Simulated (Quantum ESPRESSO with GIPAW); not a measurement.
# NMR shieldings of MgS by LDA, Wu-Cohen and PBEsol

MgS, cubic, space group F4̄3m (No. 216). Shieldings were computed by the GIPAW method with LDA, Wu-Cohen and PBEsol in Quantum ESPRESSO, after the atoms had been relaxed in the given cell. Atoms, cutoff and mesh are the same in all of them. The shieldings leave out the macroscopic shape term, which is the same for all sites.

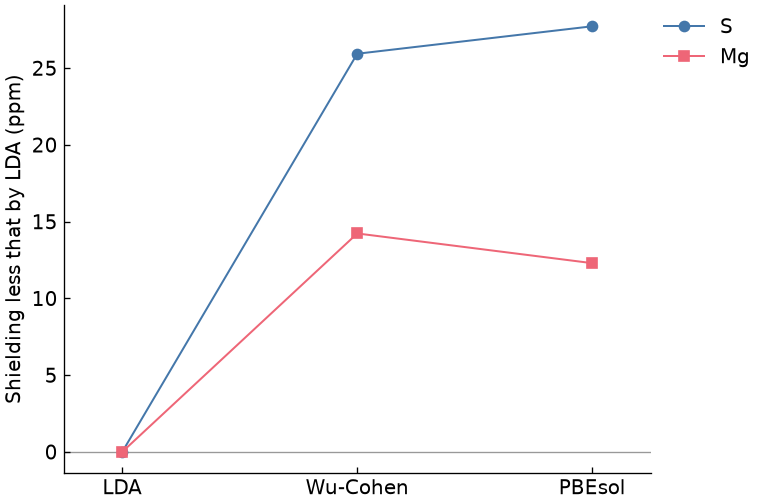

| site | neighbours | LDA (ppm) | Wu-Cohen (ppm) | PBEsol (ppm) |
| --- | --- | --- | --- | --- |
| S | four Mg at 2.45 Å | 622.9 | 648.8 | 650.6 |
| Mg | four S at 2.45 Å | 469.7 | 484.0 | 482.0 |

S answers more to the functional: its shielding spans 27.7 ppm, that of Mg 14.2 ppm. A reference compound computed with the same functional takes up part of such changes, so shifts agree better than shieldings. This is not the usual form of MgS, which has the space group Fm3̄m.

Measured cost of this study's runs, whether or not they are used above (MgS, 2 atoms, k-mesh 7×7×7, cutoff 65 Ry), all on 4 MPI ranks of Intel Xeon Platinum 8488C (Sapphire Rapids), shared host:

| program | run | level | wall time |
| --- | --- | --- | --- |
| Quantum ESPRESSO's pw.x | SCF | PBEsol | 7 s |
| Quantum ESPRESSO's gipaw.x | NMR shieldings | PBEsol | 45 s |
| Quantum ESPRESSO's pw.x | SCF | Wu-Cohen | 7.4 s |
| Quantum ESPRESSO's gipaw.x | NMR shieldings | Wu-Cohen | 46 s |
| Quantum ESPRESSO's pw.x | SCF | LDA | 5.5 s |
| Quantum ESPRESSO's gipaw.x | NMR shieldings | LDA | 44 s |

Each time is that of one step. Some steps read the files of earlier runs, which need not all be listed here.

[This study's Quantum ESPRESSO runs used a patched development version (8.0dev).]
